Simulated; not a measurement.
# Run report: PrO2, single-point calculation (part 1 of 2)

PrO2 (Fm-3m, 6 atoms in the cell), computed with DFT, HSE06, PAW, plane waves, scalar-relativistic, no spin polarisation (unnamed code).

The structure derives from an entry of the Crystallography Open Database. It belongs to a series of runs on one base structure; here: no spin polarisation. Figures and captions count atoms from 1; the log counts them from 0 in places.

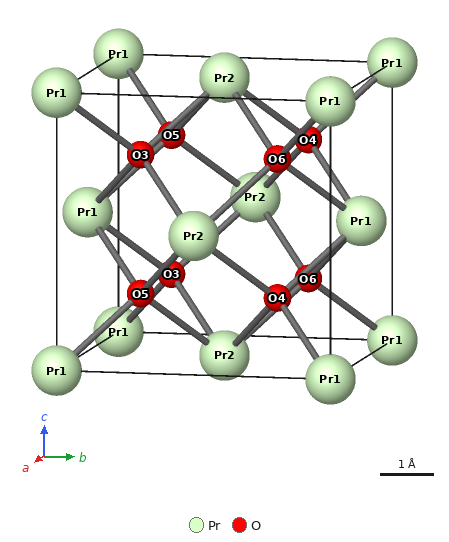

*The structure as given in the input (ball-and-stick view of the cell 2 times as large as that of the calculation, set on its symmetry axes, seen slightly off an axis; atoms are numbered from 1 in the order of the input).*

Near neighbours in the crystal (not all of them lie inside the picture): Pr has 8 O at 2.34 Å; O has 4 Pr at 2.34 Å.

Key numbers

- outcome: converged
- space group (tolerance 0.01 Å): Fm-3m (225)
- electrons treated: 50
- free energy: −16149.1139 eV
- Fermi energy: 12.145 eV
- pressure: −3.68 GPa
- largest force (length of the vector): 0.006 eV/Å
- hardware: 4 threads of Arm Neoverse V2, 24 GiB of memory available, shared host
- wall time: 22 s (CPU time 75 s)
- peak memory: 0.9 GiB

Warnings of the run: the exchange loop's threshold is looser than advised for the stress; the SCF threshold is looser than advised for the printed stress; the k-point mesh lowers the symmetry that the run can use. The f shell of Pr is treated without spin polarisation, U or a localised state, so a metallic result may be an artefact of the set-up. The k-point mesh is coarse for a cell of this size, so the results may not be converged.

Input
```yaml
crystal:
  lattice:
    - [-2.697, -5.394, -2.697]
    - [-2.697, 0.0, -2.697]
    - [2.697, 0.0, -2.697]
  atoms:
    - { symbol: Pr, position: [0.0, 0.0, 0.0] }
    - { symbol: Pr, position: [0.5, 0.0, 0.5] }
    - { symbol: O, position: [0.75, 0.75, 0.0] }
    - { symbol: O, position: [0.25, 0.75, 0.5] }
    - { symbol: O, position: [0.75, 0.25, 0.5] }
    - { symbol: O, position: [0.25, 0.25, 0.0] }
hamiltonian:
  xc: hse06
  pseudopotentials: { kind: paw }
basis:
  ecutwfc: 420
kpoints:
  mp_grid: { grid: [2, 4, 3] }
scf:
  occupations: { method: fermi_dirac, width: 0.1 }
  lower_state_search: "off"
output:
  forces: true
  stress: true
```

Launched with:
```bash
dft run input.yaml --threads 4 --pin off --max-ram 10240MiB --backend cpu --events-out ev --progress --plain --runs-dir out
```

What the program printed
```
Warning: crystal.symmetry: narrowed to the stabiliser of the k-point mesh — unitary ops 32 → 16; excluded 16 operations that carry a point of the 2×4×3 mesh (shift [0, 0, 0]) off the mesh (the run samples exactly the mesh kpoints.mp_grid names, as under crystal.symmetry.detect: false, and its converged state has the mesh's symmetry, not the crystal's; ε∞, the Born charges and the force constants of a linear response (`dielectric:` by the response, `phonons.method: dfpt`) are averaged over those of the crystal's operations that the state keeps within a tolerance, where `mesh_tensors`, `unaveraged_element` or `gamma_mean_max_change_ev_ang2` stands beside them; a row that `dielectric.field_direction` solves alone is averaged likewise, with nothing beside; a Γ-centred mesh of equal divisions is mapped onto itself by every operation and keeps the whole group, as does a half-shifted one under kpoints.further_shifts: images)
Warning: output.stress: scf.convergence.dr2_threshold = 1e-7 eV (the SCF's general default) is looser than the 6e-10 eV advised for a printed stress (1e-10 eV for each atom of the cell: 6). What an SCF threshold leaves in a stress goes as its square root, and in the free energy as the threshold itself, and one threshold admits the most on a small cell: of the crystals measured, under no hybrid functional and no lock of the moments, on runs that ended without the residual-converged pass, on stresses that held no estimate of that error, the worst erred by over 100 MPa in a component at 1e-7 eV an atom and by under 5 at 1e-10. Set scf.convergence.dr2_threshold to 6e-10 eV or tighter. The threshold is an SCF's pass mark: one that does not reach it within its budget of iterations ends unconverged, or closes short of it on a stop that the run arms, and scf.convergence.dr2_threshold's page says what that costs each kind of run
Warning: output.stress: scf.exx.energy_threshold = 1e-6 eV is looser than the 6e-8 eV advised for a stress under a hybrid functional (1e-8 eV for each atom of the cell: 6). Every SCF of the exchange loop can meet its threshold on dr2 while the loop round them stops early: no threshold on dr2 bounds what that leaves in the stress. Set scf.exx.energy_threshold to 6e-8 eV or tighter. The threshold is the loop's pass mark: a loop that does not reach it within its budget of cycles ends unconverged, and scf.exx.energy_threshold's page has the law
band count auto-derived: 42 (N_el = 50.0; filled up to band 25; 31 by the electrons, moments and atoms)
Engine: dft, aarch64-unknown-linux-gnu
Pseudopotentials: kind: paw
Pseudopotential: Pr, paw, valence charge 13, recommended cutoff 420 eV (normal), Pr.paw
Pseudopotential: O, paw, valence charge 6, recommended cutoff 420 eV (normal), O.paw
Functional definition: HSE06
  parameter a = 0.25
  parameter omega = 0.11/bohr
  exchange = pbe_x - a*pbe_x_sr(omega) + a*exact_x_sr(omega)
  correlation = pbe_c
Crystal: 6 atoms, lattice volume = 78.470 Å³
Basis set: ecut = 420 eV, 1523 PW (Γ), exchange–correlation on 90×54×54 points (8 copies of the dense FFT grid, shifted against one another)
Bands: 42, of which v1, the nominal top of the filled ones, is band 25 counted from 1 (24 counted from 0)
Symmetry: 16 space group operations
k-points: 10 of 24
Non-local potential: Pr, projectors of the file, l = 0: 3, l = 1: 2, l = 2: 2, l = 3: 3
Non-local potential: O, projectors of the file, l = 0: 2, l = 1: 2, l = 2: 1
PAW form: soft (Blöchl's): semilocal exchange-correlation on the pseudo side does not see the compensation charge
PAW frozen core: Pr, regenerated for the run's functional, and the local potential with it (the file was generated under x = pbe(κ = 0.804, μ = 0.2195149727645171), c = pbe(β = 0.06672455060314922))
PAW frozen core: O, regenerated for the run's functional, and the local potential with it (the file was generated under x = pbe(κ = 0.804, μ = 0.2195149727645171), c = pbe(β = 0.06672455060314922))
PAW one-centre angular grid: Pr, 590 points (default); XC on 64 Gauss nodes
PAW one-centre angular grid: O, 110 points (default); XC on 96 Gauss nodes
Initial density: superposition of atomic densities (neutral atoms: chi_scale 0, normalization atom), corrected by the library's trained network
Initial wavefunctions: pseudopotential atomic-orbital guess
Functional: x = pbe(κ = 0.804, μ = 0.2195149727645171), c = pbe(β = 0.06672455060314922), warm-up for x = pbe(κ = 0.804, μ = 0.2195149727645171) + 0.25 (exact − pbe) at short range (hse, ω = 0.20786987370883472 Å⁻¹), c = pbe(β = 0.06672455060314922); [...]
SCF iter   1: F=—  HF=-16148.042575 eV  |F-HF|=—  |Δ(HF+E_count)|=         —  Δρ=3.21e-3  dr2=1.39e-3  ethr=1.77e-3  ⟨swp⟩=4.8  Hψ=1691  notcnv=0
preconditioner: auto → none  [insulator: Δε(μ)=1.681 eV  Ē_g=11.154 eV  σ=0.100 eV  W_gap=0.55  n_scr=20 (ndim 8)  ℏωp=28.4 eV  f_vac=0.039  D(μ)=16.25/eV (n_scr^D=318)]
SCF iter   2: F=—  HF=-16148.052571 eV  |F-HF|=—  |Δ(HF+E_count)|=   1.00e-2  Δρ=2.87e-3  dr2=5.03e-3  ethr=2.78e-6  ⟨swp⟩=4.3  Hψ=1371  notcnv=0
SCF iter   3: F=—  HF=-16148.060361 eV  |F-HF|=—  |Δ(HF+E_count)|=   7.79e-3  Δρ=7.79e-3  dr2=5.29e-2  ethr=2.78e-6  ⟨swp⟩=4.4  Hψ=1386  notcnv=0  recentre
SCF iter   4: F=—  HF=-16148.052683 eV  |F-HF|=—  |Δ(HF+E_count)|=   7.68e-3  Δρ=1.59e-3  dr2=3.63e-4  ethr=2.78e-6  ⟨swp⟩=4.1  Hψ=1365  notcnv=0
SCF iter   5: F=—  HF=-16148.054311 eV  |F-HF|=—  |Δ(HF+E_count)|=   1.63e-3  Δρ=1.15e-3  dr2=1.55e-4  ethr=7.26e-7  ⟨swp⟩=3.0  Hψ=813  notcnv=0
iter 6 solved again at ethr=2.47e-8 eV; its pass at ethr=3.10e-7 eV (dr2=1.23e-5 eV) is discarded
SCF iter   6: F=—  HF=-16148.056233 eV  |F-HF|=—  |Δ(HF+E_count)|=   1.92e-3  Δρ=1.62e-4  dr2=1.27e-5  ethr=2.47e-8  ⟨swp⟩=3.1  Hψ=1903  notcnv=0
SCF iter   7: F=—  HF=-16148.056240 eV  |F-HF|=—  |Δ(HF+E_count)|=   7.51e-6  Δρ=8.57e-5  dr2=2.80e-6  ethr=2.47e-8  ⟨swp⟩=3.0  Hψ=813  notcnv=0
SCF iter   8: F=—  HF=-16148.056241 eV  |F-HF|=—  |Δ(HF+E_count)|=   9.16e-7  Δρ=3.85e-5  dr2=4.50e-7  ethr=5.60e-9  ⟨swp⟩=2.6  Hψ=803  notcnv=0
SCF iter   9: F=—  HF=-16148.056241 eV  |F-HF|=—  |Δ(HF+E_count)|=   1.11e-7  Δρ=1.93e-5  dr2=1.08e-7  ethr=9.00e-10  ⟨swp⟩=3.0  Hψ=833  notcnv=0
SCF iter  10: F=—  HF=-16148.056241 eV  |F-HF|=—  |Δ(HF+E_count)|=   2.89e-8  Δρ=4.56e-6  dr2=6.18e-9  ethr=2.15e-10  ⟨swp⟩=3.0  Hψ=851  notcnv=0
SCF iter  11: F=-16148.056241 eV  HF=-16148.056241 eV  |F-HF|=1.64e-10  |Δ(HF+E_count)|=   4.85e-9  Δρ=9.92e-7  dr2=2.65e-10  ethr=1.24e-11  ⟨swp⟩=4.4  Hψ=1237  notcnv=0
SCF 1 converged in 11 iterations: F = -16148.056241 eV  dr2 = 2.65e-10
  greatest PAW one-centre occupation: 0.966 electrons in one spin orbital (limit 2), on the Pr atom at site 1 (counted from 0), in its partial waves of l = 0
Initial density: handed on by an earlier stage of this run
Initial wavefunctions: those handed on with the density
Functional: x = pbe(κ = 0.804, μ = 0.2195149727645171) + 0.25 (exact − pbe) at short range (hse, ω = 0.20786987370883472 Å⁻¹), c = pbe(β = 0.06672455060314922); HSE06 as pw.x's `hse` composes it (authors' and Libxc's form: `xc: wpbeh`)
Exchange kernel: α = 0.2500, screened, ω = 0.2079 Å⁻¹, Wigner–Seitz truncation, v(0) = 988.9950 eV·Å³, q-mesh 2×4×3, nearest image of the exchange supercell L = 11.44 Å, pair-density grid 40×24×27, without the augmentation charges, whose exchange is taken in its separable form by FFT convolution over the k-point m [...]
Frozen-core exchange: fock
iter 1 solved again at ethr=1.00e-2 eV; its pass at ethr=1.00e-1 eV (dr2=5.00e0 eV) is discarded
SCF iter   1: F=—  HF=-16149.229812 eV  |F-HF|=—  |Δ(HF+E_count)|=         —  Δρ=7.67e-2  dr2=5.52e0  ethr=1.00e-2  ⟨swp⟩=2.2  Hψ=1684  notcnv=0
preconditioner: auto → Kerker (q_TF=auto, 2.531 Å⁻¹)  [metal: Δε(μ)=0.051 eV  Ē_g=14.327 eV  σ=0.100 eV  W_gap=0.12  n_scr=20 (ndim 8)  ℏωp=28.4 eV  f_vac=0.040  D(μ)=11.30/eV (n_scr^D=180)]
SCF iter   2: F=—  HF=-16148.222811 eV  |F-HF|=—  |Δ(HF+E_count)|=    1.01e0  Δρ=2.30e-2  dr2=3.59e-1  ethr=1.00e-2  ⟨swp⟩=3.2  Hψ=1006  notcnv=0
SCF iter   3: F=—  HF=-16148.101711 eV  |F-HF|=—  |Δ(HF+E_count)|=   1.21e-1  Δρ=1.16e-2  dr2=3.42e-1  ethr=3.54e-4  ⟨swp⟩=3.2  Hψ=1085  notcnv=0
SCF iter   4: F=—  HF=-16147.548495 eV  |F-HF|=—  |Δ(HF+E_count)|=   5.53e-1  Δρ=1.46e-2  dr2=1.25e0  ethr=1.14e-4  ⟨swp⟩=3.0  Hψ=929  notcnv=0  recentre
Mixer restart at iter 4: flushing history
SCF iter   5: F=—  HF=-16147.548061 eV  |F-HF|=—  |Δ(HF+E_count)|=   4.35e-4  Δρ=1.45e-2  dr2=1.27e0  ethr=1.02e-4  ⟨swp⟩=2.0  Hψ=731  notcnv=0
SCF iter   6: F=—  HF=-16147.640628 eV  |F-HF|=—  |Δ(HF+E_count)|=   9.26e-2  Δρ=3.01e-2  dr2=2.36e-1  ethr=1.01e-4  ⟨swp⟩=3.0  Hψ=968  notcnv=0  recentre
SCF iter   7: F=—  HF=-16147.515638 eV  |F-HF|=—  |Δ(HF+E_count)|=   1.25e-1  Δρ=3.50e-3  dr2=3.40e-3  ethr=1.01e-4  ⟨swp⟩=3.0  Hψ=899  notcnv=0
SCF iter   8: F=—  HF=-16147.514341 eV  |F-HF|=—  |Δ(HF+E_count)|=   1.30e-3  Δρ=1.53e-3  dr2=1.41e-3  ethr=6.79e-6  ⟨swp⟩=2.8  Hψ=761  notcnv=0
SCF iter   9: F=—  HF=-16147.514143 eV  |F-HF|=—  |Δ(HF+E_count)|=   1.98e-4  Δρ=3.99e-4  dr2=1.29e-4  ethr=2.82e-6  ⟨swp⟩=3.0  Hψ=810  notcnv=0
SCF iter  10: F=—  HF=-16147.514166 eV  |F-HF|=—  |Δ(HF+E_count)|=   2.26e-5  Δρ=2.32e-4  dr2=4.09e-5  ethr=2.58e-7  ⟨swp⟩=3.4  Hψ=867  notcnv=0
SCF iter  11: F=—  HF=-16147.514172 eV  |F-HF|=—  |Δ(HF+E_count)|=   6.52e-6  Δρ=7.00e-5  dr2=5.86e-6  ethr=8.18e-8  ⟨swp⟩=3.0  Hψ=798  notcnv=0
SCF iter  12: F=—  HF=-16147.514178 eV  |F-HF|=—  |Δ(HF+E_count)|=   5.56e-6  Δρ=3.82e-5  dr2=1.18e-6  ethr=1.17e-8  ⟨swp⟩=3.6  Hψ=1015  notcnv=0
SCF iter  13: F=—  HF=-16147.514179 eV  |F-HF|=—  |Δ(HF+E_count)|=   1.16e-6  Δρ=1.94e-5  dr2=2.22e-7  ethr=2.35e-9  ⟨swp⟩=3.0  Hψ=969  notcnv=0
SCF iter  14: F=-16147.514179 eV  HF=-16147.514179 eV  |F-HF|=2.23e-7  |Δ(HF+E_count)|=   2.26e-8  Δρ=7.50e-6  dr2=3.48e-8  ethr=4.45e-10  ⟨swp⟩=3.1  Hψ=923  notcnv=0
SCF 2 converged in 14 iterations: F = -16147.514179 eV  dr2 = 3.48e-8
  Residual-converged pass: ⟨swp⟩=3.5  Hψ=939  notcnv=0  max |occ|·‖R‖ = 6.7e-6 eV (tolerance 6.7e-6 eV)  dr2=3.92e-8  dr2_onsite=1.81e-8  max |Δocc| = 4.7e-10
  greatest PAW one-centre occupation: 0.968 electrons in one spin orbital (limit 2), on the Pr atom at site 1 (counted from 0), in its partial waves of l = 0
hybrid outer 1: dexx = +7.390e-1 eV, tail = 8.53e-1 eV
Exchange kernel: α = 0.2500, screened, ω = 0.2079 Å⁻¹, Wigner–Seitz truncation, v(0) = 988.9950 eV·Å³, q-mesh 2×4×3, nearest image of the exchange supercell L = 11.44 Å, pair-density grid 40×24×27, without the augmentation charges, whose exchange is taken in its separable form by FFT convolution over the k-point m [...]
Frozen-core exchange: fock
SCF iter   1: F=—  HF=-16148.724750 eV  |F-HF|=—  |Δ(HF+E_count)|=         —  Δρ=2.08e-2  dr2=7.66e-1  ethr=8.53e-3  ⟨swp⟩=2.0  Hψ=840  notcnv=0
preconditioner: auto → Kerker (q_TF=auto, 2.531 Å⁻¹)  [metal: Δε(μ)=0.039 eV  Ē_g=13.032 eV  σ=0.100 eV  W_gap=0.10  n_scr=20 (ndim 8)  ℏωp=28.4 eV  f_vac=0.040  D(μ)=5.89/eV (n_scr^D=66)]
SCF iter   2: F=—  HF=-16148.629706 eV  |F-HF|=—  |Δ(HF+E_count)|=   9.50e-2  Δρ=8.17e-3  dr2=1.83e-1  ethr=2.25e-4  ⟨swp⟩=3.0  Hψ=903  notcnv=0
SCF iter   3: F=—  HF=-16148.621513 eV  |F-HF|=—  |Δ(HF+E_count)|=   8.19e-3  Δρ=2.41e-3  dr2=1.39e-1  ethr=3.45e-5  ⟨swp⟩=3.0  Hψ=821  notcnv=0
SCF iter   4: F=—  HF=-16148.621133 eV  |F-HF|=—  |Δ(HF+E_count)|=   3.80e-4  Δρ=2.12e-3  dr2=1.06e-3  ethr=3.00e-6  ⟨swp⟩=3.0  Hψ=788  notcnv=0
SCF iter   5: F=—  HF=-16148.620743 eV  |F-HF|=—  |Δ(HF+E_count)|=   3.90e-4  Δρ=1.25e-3  dr2=1.14e-3  ethr=2.12e-6  ⟨swp⟩=3.0  Hψ=766  notcnv=0
SCF iter   6: F=—  HF=-16148.620536 eV  |F-HF|=—  |Δ(HF+E_count)|=   2.07e-4  Δρ=3.68e-4  dr2=1.03e-4  ethr=2.12e-6  ⟨swp⟩=3.0  Hψ=740  notcnv=0
SCF iter   7: F=—  HF=-16148.620528 eV  |F-HF|=—  |Δ(HF+E_count)|=   8.75e-6  Δρ=1.02e-4  dr2=4.63e-6  ethr=2.07e-7  ⟨swp⟩=3.2  Hψ=849  notcnv=0
SCF iter   8: F=—  HF=-16148.620532 eV  |F-HF|=—  |Δ(HF+E_count)|=   3.93e-6  Δρ=1.53e-4  dr2=6.32e-6  ethr=9.25e-9  ⟨swp⟩=4.0  Hψ=1181  notcnv=0
SCF iter   9: F=—  HF=-16148.620529 eV  |F-HF|=—  |Δ(HF+E_count)|=   2.98e-6  Δρ=8.41e-6  dr2=5.52e-8  ethr=9.25e-9  ⟨swp⟩=2.0  Hψ=721  notcnv=0
SCF iter  10: F=—  HF=-16148.620529 eV  |F-HF|=—  |Δ(HF+E_count)|=   7.38e-8  Δρ=4.50e-6  dr2=1.46e-8  ethr=1.10e-10  ⟨swp⟩=4.6  Hψ=1313  notcnv=0
SCF iter  11: F=—  HF=-16148.620529 eV  |F-HF|=—  |Δ(HF+E_count)|=   1.26e-8  Δρ=1.74e-6  dr2=2.05e-9  ethr=2.93e-11  ⟨swp⟩=3.0  Hψ=810  notcnv=0
SCF iter  12: F=—  HF=-16148.620529 eV  |F-HF|=—  |Δ(HF+E_count)|=  9.30e-10  Δρ=6.52e-7  dr2=2.03e-10  ethr=4.11e-12  ⟨swp⟩=3.7  Hψ=943  notcnv=0
SCF iter  13: F=-16148.620529 eV  HF=-16148.620529 eV  |F-HF|=1.82e-11  |Δ(HF+E_count)|=  1.09e-11  Δρ=2.59e-7  dr2=4.44e-11  ethr=1.00e-12  ⟨swp⟩=2.6  Hψ=732  notcnv=0
SCF 3 converged in 13 iterations: F = -16148.620529 eV  dr2 = 4.44e-11
  Residual-converged pass: ⟨swp⟩=3.4  Hψ=934  notcnv=0  max |occ|·‖R‖ = 2.6e-7 eV (tolerance 2.7e-7 eV)  dr2=4.70e-11  dr2_onsite=3.96e-12  max |Δocc| = 7.8e-13
hybrid outer 2: dexx = +1.371e-1 eV, tail = 9.20e-1 eV, Δε = 2.30e-1 eV (about 6.15e-1 eV left of the loop's levels), ΔF = 1.06e-2 eV/Å (tail 2.06e-1)
Exchange kernel: α = 0.2500, screened, ω = 0.2079 Å⁻¹, Wigner–Seitz truncation, v(0) = 988.9950 eV·Å³, q-mesh 2×4×3, nearest image of the exchange supercell L = 11.44 Å, pair-density grid 40×24×27, without the augmentation charges, whose exchange is taken in its separable form by FFT convolution over the k-point m [...]
Frozen-core exchange: fock
```
